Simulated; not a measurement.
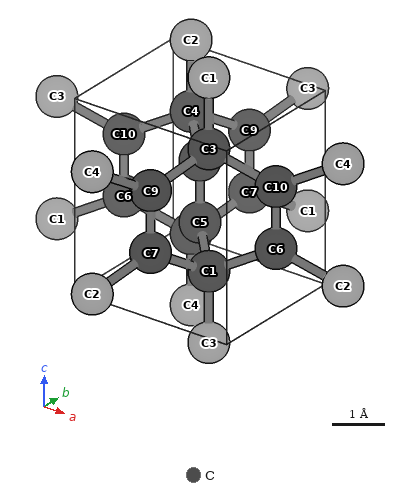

Fig. 1: The input geometry (ball-and-stick view of the cell of the calculation, seen slightly off an axis; neighbours outside the cell are drawn fainter; atoms are numbered from 1 in the order of the input). Near neighbours in the crystal (not all of them lie inside the picture): C has 4 C at 1.43 to 1.54 Å; C has 3 C at 1.24 to 1.54 Å.

## Single-point calculation of C

The run: single-point calculation of C (P6/mmm, 10 atoms in the cell). Method and program: DFT PBE, scalar-relativistic, plane waves, PAW; levels and slopes on a dense k mesh at the converged density, no spin polarisation.

The structure derives from an entry of the Crystallography Open Database. Figures and captions count atoms from 1; the log counts them from 0 in places.

The input:
```yaml
crystal:
  lattice:
    - [4.89, 0.0, 0.0]
    - [-2.445, 4.23486422, 0.0]
    - [0.0, 0.0, 3.88]
  atoms:
    - { symbol: C, position: [0.66666667, 0.33333333, 0.184] }
    - { symbol: C, position: [0.33333333, 0.66666667, 0.184] }
    - { symbol: C, position: [0.66666667, 0.33333333, 0.816] }
    - { symbol: C, position: [0.33333333, 0.66666667, 0.816] }
    - { symbol: C, position: [0.5, 0.5, 0.34] }
    - { symbol: C, position: [0.0, 0.5, 0.34] }
    - { symbol: C, position: [0.5, 0.0, 0.34] }
    - { symbol: C, position: [0.5, 0.5, 0.66] }
    - { symbol: C, position: [0.5, 0.0, 0.66] }
    - { symbol: C, position: [0.0, 0.5, 0.66] }
basis:
  ecutwfc: 420
kpoints:
  mp_grid: { grid: [12, 12, 10] }
hamiltonian:
  xc: pbe
  pseudopotentials: { kind: paw }
scf:
  occupations: { method: gaussian, width: 0.05 }
output:
  forces: true
  eigenvalues: true
  eigenstates:
    nscf_kmesh: { grid: [24, 24, 24] }
    top_band: c6
    de_dk: true
    localisation: false
  stress: true
checkpoint:
  write: ck
  compress: false
  write_wavefunctions: false
  write_every: 100000
```

Hardware: 4 threads of Arm Neoverse N1, 98 GiB of memory available, shared host.

Run as:
```bash
dft run input.yaml --threads 4 --pin off --max-ram 9216MiB --backend cpu --events-out ev --progress --plain --runs-dir out
```

What the program printed:
```
Engine: dft, aarch64-unknown-linux-gnu
Pseudopotentials: kind: paw
Pseudopotential: C, paw, valence charge 4, recommended cutoff 420 eV (normal), C.paw
Functional definition: PBE
  parameter kappa = 0.804
  parameter beta = 0.06672455060314922
  exchange = pbe_x(kappa = kappa, mu = beta*pi^2/3)
  correlation = pbe_c(beta = beta)
Crystal: 10 atoms, lattice volume = 80.349 Å³
Basis set: ecut = 420 eV, 1603 PW (Γ), exchange–correlation on 72×72×54 points (8 copies of the dense FFT grid, shifted against one another)
Bands: 30, of which v1, the nominal top of the filled ones, is band 20 counted from 1 (19 counted from 0)
Symmetry: 24 space group operations
Space group: P6/mmm (ITA 191), of the structure as read, at distance tolerance 4.3e-5 Å
k-points: 114 of 1440
Non-local potential: C, projectors of the file, l = 0: 2, l = 1: 2, l = 2: 1
PAW form: soft (Blöchl's): semilocal exchange-correlation on the pseudo side does not see the compensation charge
PAW one-centre angular grid: C, 110 points (default); XC on 64 Gauss nodes
Initial density: superposition of atomic densities (neutral atoms: chi_scale 0, normalization atom), corrected by the library's trained network
Initial wavefunctions: pseudopotential atomic-orbital guess
Functional: x = pbe(κ = 0.804, μ = 0.2195149727645171), c = pbe(β = 0.06672455060314922)
SCF iter   1: F=—  HF=-2502.077625 eV  |F-HF|=—  |Δ(HF+E_count)|=         —  Δρ=1.66e-2  dr2=2.83e-1  ethr=1.77e-3  ⟨swp⟩=6.1  Hψ=16247  notcnv=0  defer=91
preconditioner: auto → Resta (q_TF=auto, 2.429 Å⁻¹)  ε∞=3.9  [insulator: Δε(μ)=0.748 eV  Ē_g=15.416 eV  σ=0.050 eV  W_gap=1.00  n_scr=20 (ndim 8)  ℏωp=26.2 eV  f_vac=0.111  D(μ)=0.00/eV (n_scr^D=0)  ε∞_Penn≈3.9]
SCF iter   2: F=—  HF=-2502.017717 eV  |F-HF|=—  |Δ(HF+E_count)|=   5.99e-2  Δρ=8.51e-3  dr2=6.58e-2  ethr=7.07e-4  ⟨swp⟩=2.3  Hψ=5797  notcnv=0  defer=485
SCF iter   3: F=—  HF=-2502.011586 eV  |F-HF|=—  |Δ(HF+E_count)|=   6.13e-3  Δρ=2.14e-3  dr2=7.13e-3  ethr=1.64e-4  ⟨swp⟩=2.1  Hψ=4984  notcnv=0  defer=485
SCF iter   4: F=—  HF=-2502.014955 eV  |F-HF|=—  |Δ(HF+E_count)|=   3.37e-3  Δρ=6.93e-4  dr2=1.03e-3  ethr=1.78e-5  ⟨swp⟩=2.6  Hψ=4942  notcnv=0  defer=485
SCF iter   5: F=—  HF=-2502.016116 eV  |F-HF|=—  |Δ(HF+E_count)|=   1.16e-3  Δρ=1.69e-4  dr2=2.11e-5  ethr=2.56e-6  ⟨swp⟩=2.1  Hψ=5138  notcnv=0  defer=485
SCF iter   6: F=—  HF=-2502.016216 eV  |F-HF|=—  |Δ(HF+E_count)|=   9.98e-5  Δρ=2.39e-5  dr2=5.49e-7  ethr=5.29e-8  ⟨swp⟩=2.0  Hψ=5614  notcnv=0  defer=485
SCF iter   7: F=—  HF=-2502.016216 eV  |F-HF|=—  |Δ(HF+E_count)|=   2.51e-7  Δρ=4.21e-6  dr2=1.24e-8  ethr=1.37e-9  ⟨swp⟩=2.1  Hψ=5474  notcnv=0  defer=485
SCF iter   8: F=—  HF=-2502.016216 eV  |F-HF|=—  |Δ(HF+E_count)|=   8.41e-9  Δρ=8.56e-7  dr2=6.92e-10  ethr=3.10e-11  ⟨swp⟩=2.0  Hψ=5031  notcnv=0  defer=485
SCF iter   9: F=—  HF=-2502.016216 eV  |F-HF|=—  |Δ(HF+E_count)|=   1.09e-9  Δρ=1.74e-7  dr2=4.87e-11  ethr=1.73e-12  ⟨swp⟩=2.0  Hψ=5096  notcnv=0  defer=485
SCF iter  10: F=-2502.016216 eV  HF=-2502.016216 eV  |F-HF|=1.82e-12  |Δ(HF+E_count)|=  6.18e-11  Δρ=3.47e-8  dr2=1.17e-12  ethr=1.00e-12  ⟨swp⟩=12.6  Hψ=18913  notcnv=0
SCF 1 converged in 10 iterations: F = -2502.016216 eV  dr2 = 1.17e-12
  greatest PAW one-centre occupation: 0.692 electrons in one spin orbital (limit 2), on the C atom at site 9 (counted from 0), in its partial waves of l = 0
```

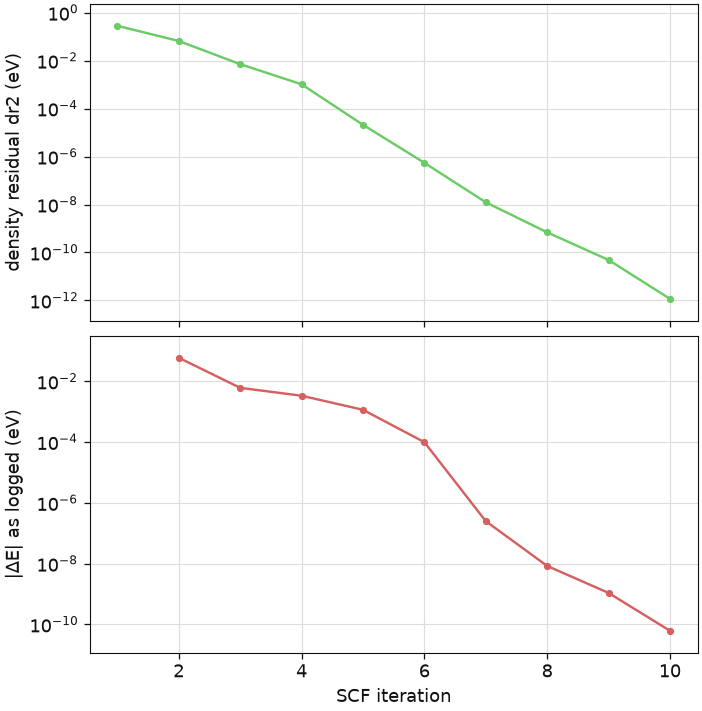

Fig. 2: Convergence of the self-consistent field: density residual dr2 and size of the energy change against the SCF iteration. The residual falls at every step.

```
NSCF: frozen V_eff on 793 k-points
SCF converged after 10 iterations
Free energy (F): -2502.016216 eV
Harris-Foulkes:  -2502.016216 eV  (|F-HF|=1.82e-12)
Internal energy: -2502.016216 eV  (E = F + TS)
E sigma→0 (E₀):  -2502.016216 eV
Fermi energy:    8.289912 eV
--- Per-component energies (eV) ---
  E_band       = -35.043093
  E_kinetic    = 935.618103
  E_local      = -1736.758951  (includes V_loc(G=0)·N_el)
  E_nonlocal   = 277.152113
  E_hartree    = 581.387753
  E_xc         = -487.055729
  E_vxc        = -603.863268  (∫ρ·V_xc dr)
  E_paw        = -995.019452  (= ΣΔE_a)
  E_vpaw       = -69.966662  (= ΣTr[D̂ρ^β])
  E_aug_tail   = 0.000086  (compensation charges beyond the density's cutoff)
  E_ewald      = -1077.340139
  E_smearing   = -0.000000  (= −TS)
  E_closure    = 0.000000  (closes the sum)
  Σ components = -2502.016216   (vs F -2502.016216, Δ=0.00e0)
--- Forces (eV/Å), atoms counted from 1 ---
  atom   1  C     -0.00000000     0.00000000     1.00971672
  atom   2  C      0.00000000    -0.00000000     1.00971672
  atom   3  C     -0.00000000     0.00000000    -1.00971672
  atom   4  C      0.00000000    -0.00000000    -1.00971672
  atom   5  C      0.00000000     0.00000000    -4.88782158
  atom   6  C      0.00000000     0.00000000    -4.88782158
  atom   7  C      0.00000000     0.00000000    -4.88782158
  atom   8  C      0.00000000     0.00000000     4.88782158
  atom   9  C      0.00000000     0.00000000     4.88782158
  atom  10  C      0.00000000     0.00000000     4.88782158
  max |Σ_I F_I| component: 2.66e-15 eV/Å
--- Stress (GPa, compression-positive) ---
       -5.360364      -0.000000       0.000000
       -0.000000      -5.360364       0.000000
        0.000000       0.000000     100.224162
  P = ⅓ Tr σ = 29.8345 GPa (298.345 kbar)
--- Band table (eV; the first three rows and the last of 114) ---
  k-point 0: bands = ["-12.5988", "-8.7333", "-7.1535", "-7.1535", "-5.5710", "-5.1103", "-2.0206", "-1.3771", "-1.1314", "-1.1314", "0.2024", "0.2024", "0.3557", "0.3557", "4.8493", "4.8493", "5.4486", "5.4486", "5.7358", "7.8088", "9.6599", "12.8998", "12.8998", "13.0681", "13.0681", "15.5604", "15.8561", "15.8583", "15.9941", "15.9941"]
  k-point 1: bands = ["-12.5301", "-8.6584", "-7.1086", "-7.1086", "-6.6300", "-3.9559", "-2.9753", "-1.0525", "-1.0525", "-0.7139", "-0.7139", "-0.3799", "1.2989", "1.2989", "4.5089", "4.5089", "5.5537", "5.5537", "5.5651", "7.8290", "9.7393", "12.6905", "12.6905", "13.5301", "13.5301", "15.4801", "15.5398", "15.9048", "16.0222", "16.0222"]
  k-point 2: bands = ["-12.3269", "-8.4342", "-7.7723", "-6.9823", "-6.9823", "-4.1107", "-2.5310", "-1.6145", "-1.6145", "-0.8202", "-0.8202", "0.8558", "2.2681", "2.2681", "3.7706", "3.7706", "5.0615", "5.7179", "5.7179", "7.8838", "9.9771", "12.2541", "12.2541", "14.6707", "14.6707", "14.7575", "15.2749", "16.0315", "16.0910", "16.0910"]
  k-point 113: bands = ["-10.1170", "-10.1170", "-8.8533", "-8.8533", "-6.7736", "-3.4171", "-2.1317", "-2.1317", "-0.3867", "-0.3867", "2.1466", "2.3394", "2.7096", "2.7096", "2.8219", "2.8912", "2.8912", "5.1953", "6.2128", "6.2128", "8.5463", "11.4263", "11.4263", "15.7233", "15.7233", "16.5778", "16.5778", "16.9804", "17.1857", "18.2090"]
--- Fermi surface from the table of eigenstates not read: on its mesh, or on one of the eight of every second point, the electrons fill whole bands (an insulator's do; a metal wants a denser output.eigenstates.nscf_kmesh) ---
```

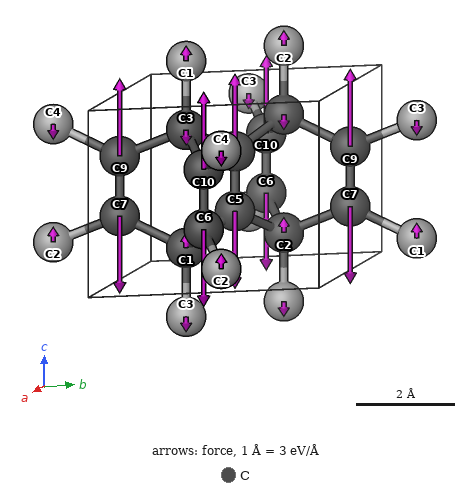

Fig. 3: Forces on the atoms as pink arrows (ball-and-stick view of the cell of the calculation, seen slightly off an axis; neighbours outside the cell are drawn fainter; atoms are numbered from 1 in the order of the input). The largest act on C5, C6, C7, C8, C9, C10 (4.89 eV/Å). The geometry is not a stationary point of this energy.

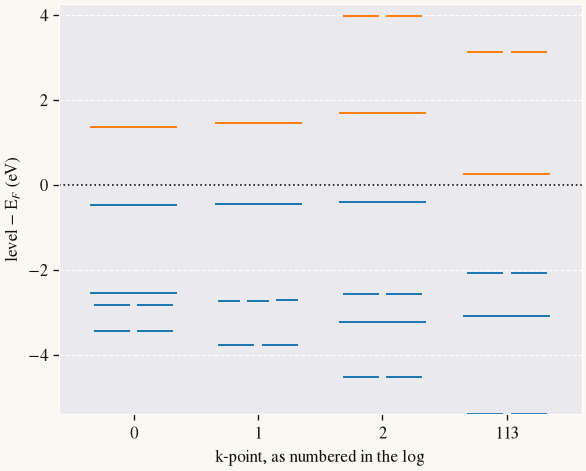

Fig. 4: Kohn–Sham levels near the Fermi level (dotted) at the few k-points that the log prints; levels within 0.02 eV of each other stand side by side. Among these points the highest filled and lowest empty levels are 0.66 eV apart; the gap on the full mesh, 0.51 eV, has an edge at a point that isn't printed.

Summary:

| quantity | value |
| --- | --- |
| outcome | converged |
| space group (tolerance 0.01 Å) | P6/mmm (191) |
| electrons treated | 40 |
| free energy | −2502.0162 eV |
| Fermi energy | 8.290 eV |
| gap on the k-point mesh | 0.51 eV |
| pressure | 29.83 GPa |
| largest force (length of the vector) | 4.888 eV/Å |
| wall time | 43 s (CPU time 2.8 min) |
| peak memory | 0.94 GiB |
